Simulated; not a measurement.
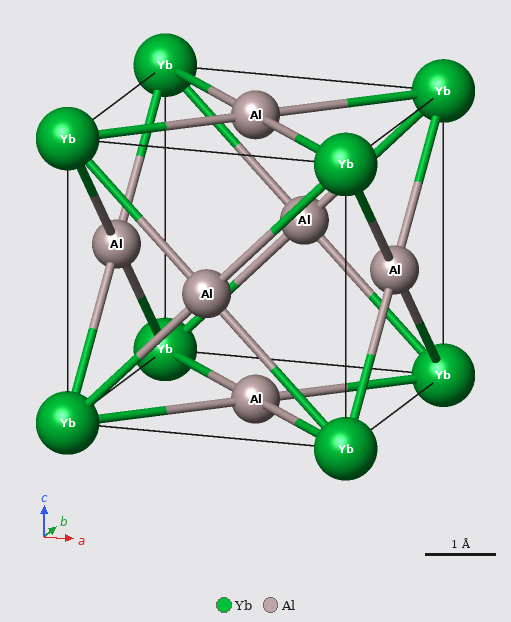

Fig. 1: The structure (ball-and-stick view of the cell of the calculation, seen slightly off an axis).

# Field-gradient calculation of YbAl₃

System: YbAl₃ (Pm-3m, 4 atoms in the cell).
Method: DFT PBE+U, scalar-relativistic, plane waves, PAW, Ueff = 6 eV on Yb f, no spin polarisation.

The structure derives from a Materials Project entry.

Log:
```
Yb: projections on atomic orbitals take those of the free atom [Kr 4d10] 4f14 5s2 5p6 5d0 6s2, of charge +0.00 (hamiltonian.pseudopotentials.projection_atoms); the dataset's partial waves leave at most 1.5e-4 of an orbital's norm unspanned inside its sphere
Al: projections on atomic orbitals take those of the free atom [Ne] 3s2 3p1, of charge +0.00 (hamiltonian.pseudopotentials.projection_atoms); the dataset's partial waves leave at most 3.3e-8 of an orbital's norm unspanned inside its sphere
Yb: output.efg is read without spin–orbit coupling, which moves field gradients at and beside such atoms by some per cent and up to a factor of two; PAW files take it under magnetization.noncollinear and magnetization.spin_orbit
Engine: dft, x86_64-unknown-linux-gnu
Pseudopotentials: kind: paw
Pseudopotential: Yb, paw, valence charge 24, recommended cutoff 420 eV (normal), Yb.paw
Pseudopotential: Al, paw, valence charge 3, recommended cutoff 420 eV (normal), Al.paw
Functional definition: PBE
  parameter kappa = 0.804
  parameter beta = 0.06672455060314922
  exchange = pbe_x(kappa = kappa, mu = beta*pi^2/3)
  correlation = pbe_c(beta = beta)
Crystal: 4 atoms, lattice volume = 77.223 Å³
Basis set: ecut = 420 eV, 1503 PW (Γ), exchange–correlation on 60×60×60 points (8 copies of the dense FFT grid, shifted against one another)
Bands: 21, of which v1, the nominal top of the filled ones, is band 17 counted from 1 (16 counted from 0)
Symmetry: 48 space group operations
Space group: Pm-3m (ITA 221), of the structure as read, at distance tolerance 4.3e-5 Å
k-points: 56 of 1000
Non-local potential: Yb, projectors of the file, l = 0: 3, l = 1: 2, l = 2: 2, l = 3: 3
Non-local potential: Al, projectors of the file, l = 0: 2, l = 1: 2, l = 2: 1
PAW form: soft (Blöchl's): semilocal exchange-correlation on the pseudo side does not see the compensation charge
PAW one-centre angular grid: Yb, 590 points (default); XC on 64 Gauss nodes
PAW one-centre angular grid: Al, 110 points (default); XC on 64 Gauss nodes
Initial density: superposition of atomic densities (chi_scale 0.1, normalization cell)
Initial wavefunctions: pseudopotential atomic-orbital guess
Functional: x = pbe(κ = 0.804, μ = 0.2195149727645171), c = pbe(β = 0.06672455060314922)
iter 1 solved again at ethr=2.56e-3 eV; its pass at ethr=3.10e-3 eV (dr2=8.44e-1 eV) is discarded
SCF iter   1: F=—  HF=-15408.380715 eV  |F-HF|=—  |Δ(HF+E_count)|=         —  Δρ=2.40e-2  dr2=8.39e-1  ethr=2.56e-3  ⟨swp⟩=1.0  Hψ=7774  notcnv=0
preconditioner: auto → Kerker (q_TF=auto, 2.368 Å⁻¹)  [metal: Δε(μ)=0.010 eV  Ē_g=9.191 eV  σ=0.050 eV  W_gap=0.11  n_scr=18 (ndim 8)  ℏωp=23.5 eV  f_vac=0.000  D(μ)=3.21/eV (n_scr^D=26)]
SCF iter   2: F=—  HF=-15408.334837 eV  |F-HF|=—  |Δ(HF+E_count)|=   4.59e-2  Δρ=1.95e-2  dr2=3.16e-1  ethr=2.54e-3  ⟨swp⟩=3.0  Hψ=2111  notcnv=0
SCF iter   3: F=—  HF=-15408.364916 eV  |F-HF|=—  |Δ(HF+E_count)|=   3.01e-2  Δρ=2.41e-2  dr2=5.41e-1  ethr=9.58e-4  ⟨swp⟩=3.0  Hψ=3001  notcnv=0  defer=24
SCF iter   4: F=—  HF=-15408.200260 eV  |F-HF|=—  |Δ(HF+E_count)|=   1.65e-1  Δρ=6.81e-3  dr2=6.08e-2  ethr=9.58e-4  ⟨swp⟩=2.9  Hψ=2542  notcnv=0  defer=24
SCF iter   5: F=—  HF=-15408.183213 eV  |F-HF|=—  |Δ(HF+E_count)|=   1.70e-2  Δρ=5.03e-3  dr2=1.72e-2  ethr=1.84e-4  ⟨swp⟩=3.1  Hψ=2374  notcnv=0  defer=24
SCF iter   6: F=—  HF=-15408.185018 eV  |F-HF|=—  |Δ(HF+E_count)|=   1.80e-3  Δρ=4.80e-3  dr2=1.55e-2  ethr=5.21e-5  ⟨swp⟩=1.1  Hψ=1595  notcnv=0  defer=24
SCF iter   7: F=—  HF=-15408.183639 eV  |F-HF|=—  |Δ(HF+E_count)|=   1.38e-3  Δρ=2.47e-3  dr2=4.16e-3  ethr=4.70e-5  ⟨swp⟩=1.0  Hψ=1153  notcnv=0  defer=24
SCF iter   8: F=—  HF=-15408.182845 eV  |F-HF|=—  |Δ(HF+E_count)|=   7.95e-4  Δρ=1.15e-4  dr2=5.85e-6  ethr=1.26e-5  ⟨swp⟩=2.1  Hψ=1864  notcnv=0  defer=24
SCF iter   9: F=—  HF=-15408.182848 eV  |F-HF|=—  |Δ(HF+E_count)|=   3.58e-6  Δρ=2.76e-5  dr2=5.49e-7  ethr=1.77e-8  ⟨swp⟩=2.8  Hψ=2345  notcnv=0  defer=24
SCF iter  10: F=-15408.182848 eV  HF=-15408.182848 eV  |F-HF|=8.14e-9  |Δ(HF+E_count)|=   3.91e-8  Δρ=6.07e-6  dr2=3.93e-8  ethr=3.03e-10  ⟨swp⟩=9.5  Hψ=7145  notcnv=0
SCF 1 converged in 10 iterations: F = -15408.182848 eV  dr2 = 3.93e-8
  greatest PAW one-centre occupation: 0.996 electrons in one spin orbital (limit 2), on the Yb atom at site 0 (counted from 0), in its partial waves of l = 0
```

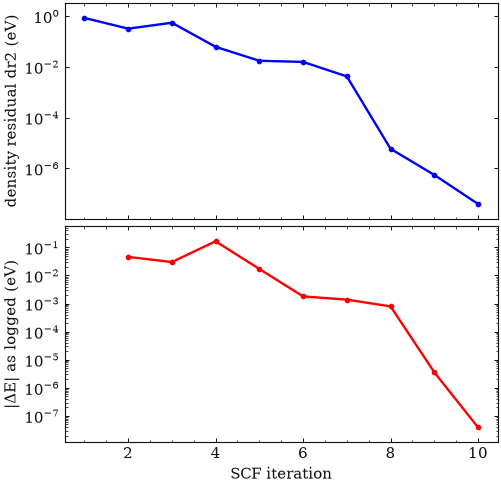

Fig. 2: Convergence of the self-consistent field: density residual dr2 and size of the energy change against the SCF iteration. The residual falls almost steadily, with no more than small rises.

```
SCF converged after 10 iterations
Free energy (F): -15408.182848 eV
Harris-Foulkes:  -15408.182848 eV  (|F-HF|=8.14e-9)
Internal energy: -15408.180157 eV  (E = F + TS)
E sigma→0 (E₀):  -15408.181503 eV
Entropy (-TS):   -0.002691 eV (-0.673 meV/atom)
Fermi energy:    9.584639 eV
--- Per-component energies (eV) ---
  E_band       = 21.153997
  E_kinetic    = 427.493638
  E_local      = -7251.556574  (includes V_loc(G=0)·N_el)
  E_nonlocal   = 580.475272
  E_hartree    = 3247.008119
  E_xc         = -283.977938
  E_vxc        = -292.273173  (∫ρ·V_xc dr)
  E_hubbard    = 0.418657  (on-site DFT+U / exact-exchange correction)
  E_vhub       = -40.739555  (the Hubbard potential's part of the band-sum identity)
  E_paw        = -8756.736717  (= ΣΔE_a)
  E_vpaw       = 103.738577  (= ΣTr[D̂ρ^β])
  E_aug_tail   = -0.000003  (compensation charges beyond the density's cutoff)
  E_ewald      = -3371.304611
  E_smearing   = -0.002691  (= −TS)
  E_closure    = -0.000000  (closes the sum)
  Σ components = -15408.182848   (vs F -15408.182848, Δ=0.00e0)
--- Forces (eV/Å), atoms counted from 1 ---
  atom   1  Yb     0.00000000    -0.00000000     0.00000000
  atom   2  Al     0.00000000    -0.00000000     0.00000000
  atom   3  Al     0.00000000    -0.00000000     0.00000000
  atom   4  Al     0.00000000    -0.00000000     0.00000000
  max |Σ_I F_I| component: 3.48e-30 eV/Å
--- Stress (GPa, compression-positive) ---
        0.000551       0.000000       0.000000
        0.000000       0.000551       0.000000
       -0.000000       0.000000       0.000551
  P = ⅓ Tr σ = 0.0006 GPa (0.006 kbar)
--- PAW observables at the nuclei: V_zz in 10²¹ V/m², potentials from the cell's mean, atoms counted from 1 ---
  atom   1  Yb V_zz =    -0.000000   η = 0.0000   by run symmetry: forbidden   C_q = -0.0000 MHz
            electrostatic potential = -13559.988093 V   contact ρ = 6428937.920870 e/Å³
  atom   2  Al V_zz =    +1.363082   η = 0.0000   by run symmetry: allowed   C_q = +4.8318 MHz
            electrostatic potential = -1231.388858 V   contact ρ = 10087.225727 e/Å³
  atom   3  Al V_zz =    +1.363082   η = 0.0000   by run symmetry: allowed   C_q = +4.8318 MHz
            electrostatic potential = -1231.388858 V   contact ρ = 10087.225727 e/Å³
  atom   4  Al V_zz =    +1.363082   η = 0.0000   by run symmetry: allowed   C_q = +4.8318 MHz
            electrostatic potential = -1231.388858 V   contact ρ = 10087.225727 e/Å³
--- Band table (eV; the first three rows and the last of 56) ---
  k-point 0: bands = ["-40.2763", "-12.8047", "-12.8047", "-12.8047", "0.4808", "7.3741", "7.3741", "7.6864", "7.6864", "7.6864", "7.8993", "7.8993", "7.8993", "7.9436", "8.7842", "8.7842", "8.7842", "11.3729", "12.6820", "12.6820", "12.6820"]
  k-point 1: bands = ["-40.2762", "-12.8119", "-12.8041", "-12.8041", "0.5752", "6.7245", "7.4272", "7.7022", "7.7022", "7.8278", "7.9013", "7.9013", "7.9191", "7.9412", "8.7679", "8.7679", "9.0668", "11.7954", "12.3938", "12.3938", "12.7375"]
  k-point 2: bands = ["-40.2759", "-12.8309", "-12.8024", "-12.8024", "0.8543", "5.6932", "7.5539", "7.7473", "7.7473", "7.8661", "7.9075", "7.9075", "7.9348", "8.0078", "8.7153", "8.7153", "9.6148", "11.9314", "11.9314", "12.6370", "12.7904"]
  k-point 55: bands = ["-40.2736", "-12.8572", "-12.8572", "-12.8572", "5.1914", "5.1914", "5.1914", "5.7450", "7.5957", "7.5957", "7.5957", "7.9671", "7.9671", "7.9671", "8.0695", "8.0695", "8.0695", "8.0732", "11.0276", "15.3479", "15.3479"]
Occupation matrices written to [file]
--- Löwdin populations: 4 sites ---
  site symbol       q [e]
     0     Yb     24.7125
     1     Al      2.7378
     2     Al      2.7378
     3     Al      2.7378
  spilling = 0.002246 (of n_electrons = 33.000000)
--- Occupation matrices: 1 shell (run DFT+U table (all-electron-ortho-atomic); ε = 3.69e-4) ---
  Yb0 f_4F: site group Oh (m-3m)
  Yb0 f_4F -      Tr n = 6.9295  λ = 0.987 0.987 0.987 0.992 0.992 0.992 0.992  [3× z(x2-y2) 0.33 (T2u 1.00) T2u(1.00) | xyz 1.00 (A2u 1.00) A2u(1.00) | 3× z3 0.33 (T1u 1.00) T1u(1.00)]
  Tr n, λ and their labels are of the run-group-symmetrised matrices; stabiliser: 96 of 96 elements of G0×{1,Θ} (closed), max defect 5.7e-15 at τ = 7.8e-5
```

File populations.tsv:
```
# site	symbol	l	j	q
# orbitals = lowdin
# n_electrons = 33.000000
# spilling = 0.002246
# projection_atom_Yb: [Kr 4d10] 4f14 5s2 5p6 5d0 6s2
# projection_atom_Al: [Ne] 3s2 3p1
0	Yb	0_5S	-	1.940881
0	Yb	0_6S	-	0.338614
0	Yb	1_5P	-	5.965560
0	Yb	2_5D	-	2.577723
0	Yb	3_4F	-	13.889755
1	Al	0_3S	-	0.807090
1	Al	1_3P	-	1.930690
2	Al	0_3S	-	0.807090
2	Al	1_3P	-	1.930690
3	Al	0_3S	-	0.807090
3	Al	1_3P	-	1.930690
```

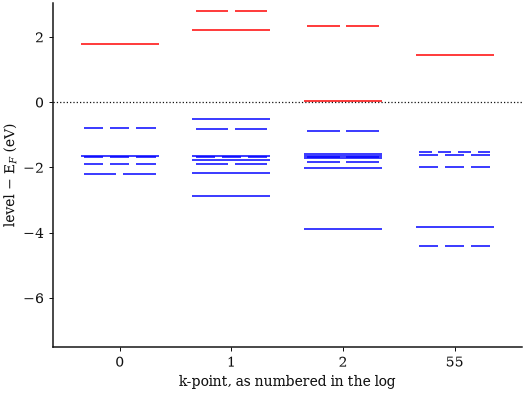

Fig. 3: Kohn–Sham levels near the Fermi level (dotted) at the few k-points that the log prints; levels within 0.02 eV of each other stand side by side. The system is metallic on the full mesh.

This output came from the following input.

Input file:
```yaml
crystal:
  lattice:
    - [4.2584157407, 0.0, 0.0]
    - [0.0, 4.2584157407, 0.0]
    - [0.0, 0.0, 4.2584157407]
  atoms:
    - { symbol: Yb, position: [0.0, 0.0, 0.0] }
    - { symbol: Al, position: [0.0, 0.5, 0.5] }
    - { symbol: Al, position: [0.5, 0.5, 0.0] }
    - { symbol: Al, position: [0.5, 0.0, 0.5] }
basis:
  ecutwfc: 420
  ecutrho_ratio: 4
kpoints:
  mp_grid: { grid: [10, 10, 10] }
hamiltonian:
  xc: pbe
  hubbard: { sites: [{ species: Yb, l: f, u_eff: 6.0 }] }
scf:
  occupations: { method: gaussian, width: 0.05 }
output:
  forces: true
  stress: true
  eigenvalues: true
  populations: true
  hubbard: { sites: [{ species: Yb, l: f }] }
  efg:
    contact_densities: true
    quadrupole_moments_barn: { Al: 0.1466, Yb: 2.8 }
```

Run as:
```bash
dft run input.yaml --threads 4 --pin off --max-ram 10240MiB --backend cpu --events-out ev --progress --plain --runs-dir out
```

Key numbers:

| quantity | value |
| --- | --- |
| outcome | converged |
| space group (tolerance 0.01 Å) | Pm-3m (221) |
| electrons treated | 33 |
| free energy | −15408.1828 eV |
| Fermi energy | 9.585 eV |
| gap on the k-point mesh | none (metallic) |
| pressure | 0.00 GPa |
| field gradient V_zz (10²¹ V/m²) | Yb 0.0000, Al 1.36, Al 1.36, Al 1.36 |
| largest force (length of the vector) | under 0.001 eV/Å |
| hardware | 4 threads of Intel Xeon @ 2.50GHz (Skylake/Cascade Lake), 189 GiB of memory available, shared host |
| wall time | 35 s (CPU time 31 s) |
| peak memory | 0.55 GiB |

Notes:

Warnings of the run: the field gradients leave out spin–orbit coupling. DFT+U on an f shell has many self-consistent states, and spin–orbit coupling is left out here.
